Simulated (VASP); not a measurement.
# The band structure of SnTe, by element

SnTe in the cubic space group Fm3̄m, with a = 6.320 Å. A PBE calculation by VASP (a plane-wave cutoff of 350 eV and 6 × 6 × 6 k-points). The size of the dots shows how much of each state lies on each element, as shares of the weight projected on atoms.

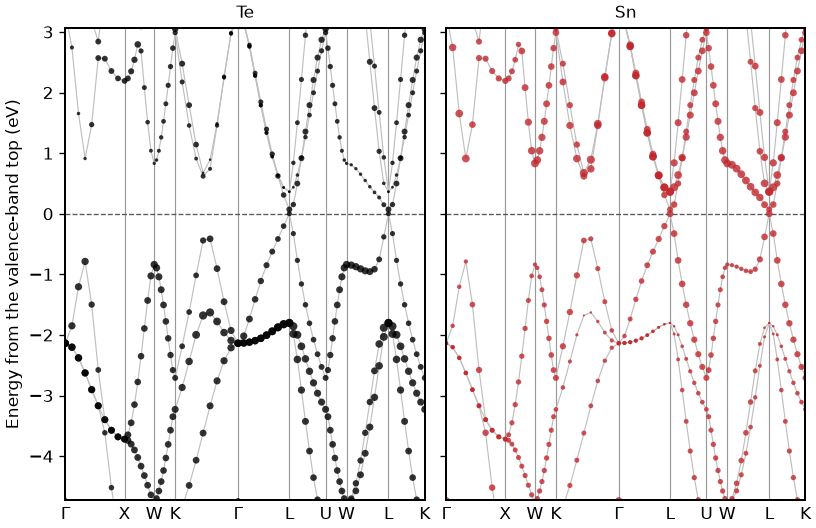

At the valence-band top, at L, 65 % of the weight lies on Sn and 35 % on Te. At the conduction-band bottom, at L, 51 % of the weight lies on Sn and 49 % on Te. Both band edges lie at L on this path. The smallest gap on the path, 0.07 eV, is a vertical one to within 0.01 eV. No spin–orbit coupling is included, which for Te and Sn changes the bands noticeably.

Measured cost: 8 s on 4 MPI ranks of Intel Xeon 6975P-C (Granite Rapids), shared host (VASP, SCF and bands, PBE, SnTe, 2 atoms, k-mesh 6×6×6, cutoff 350 eV).
